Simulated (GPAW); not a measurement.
## AlAs (F-43m): refractive index against wavelength

The refractive index of AlAs (F-43m) below the direct gap (2.06 eV on the mesh) is read from one computed spectrum, n = √(Re ε).

It takes space group F-43m (No. 216, cubic). Conventional cell: a = 5.661 Å, b = 5.661 Å, c = 5.661 Å, α = 90.00°, β = 90.00°, γ = 90.00°. As on site c is surrounded by 4 Al at 2.45 Å. Al on site a has 4 As at 2.45 Å as nearest neighbours.

Method: GPAW 26.7.0, PBE, RPA, k-mesh 11×11×11, local fields up to 60 eV, Lorentzian half width 0.15 eV.

Launch of the response step: `OMP_NUM_THREADS=1 python df.py`. The run took 94 s, its band step included, on 1 thread of Arm Neoverse V1 (shared host).

```tsv
wavelength (nm)	photon energy E (eV)	n
3000	0.413	2.9454
2000	0.620	2.9610
1550	0.800	2.9802
1310	0.946	3.0002
1064	1.165	3.0383
850	1.459	?
```

In the single-oscillator model n² − 1 = E₀E_d/(E₀² − E²), so 1/(n² − 1) = E₀/E_d − E²/(E₀E_d) is linear in E².

Working, on the rows shown:

| x = E² (eV²) | y = 1/(n² − 1) |
| --- | --- |
| 0.170801 | 0.130287 |
| 0.384302 | 0.128741 |
| 0.639837 | 0.126878 |
| 0.895757 | 0.124981 |
| 1.35784 | 0.121488 |

Means: x̄ = 0.68971, ȳ = 0.12648. Σ(x − x̄)(y − ȳ) = -0.00633, Σ(x − x̄)² = 0.8539. Slope = -0.00633 / 0.8539 = -0.007413; intercept = ȳ − slope · x̄ = 0.13159. Turned back into n, the line misses the rows shown by at most 0.00038.

Predict the last column of the withheld row from the fit.

At x = 2.1276 the line gives y = 0.11582, that is 3.1039. The run gave 3.1086, so the extrapolation is off by 0.0047, 3 % of the range in the table.

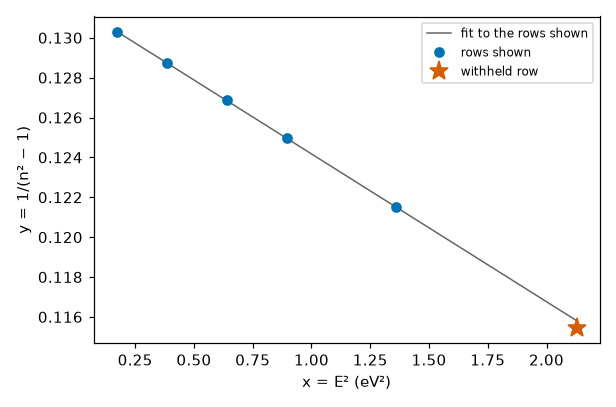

Refitted with all rows, the slope is -0.007593 and the intercept 0.13169. These give E₀ = √(intercept/−slope) = 4.16 eV and E_d = E₀/intercept = 31.6 eV; E₀ is 2.0 times the direct gap. The electronic limit at long wavelengths, without lattice vibrations, is n = √(1 + 1/intercept) = 2.931. Excitons are left out; PBE gaps are as a rule too small. The values come from a sum over the points of one k-mesh and carry its error, which grows as the direct gap shrinks. Spin-orbit coupling is left out.

[Logs are printed without paths, hosts, clocks, repeated set-up lines and the standing remarks that a program may print on its own settings, such as how far it seeks lower states.]
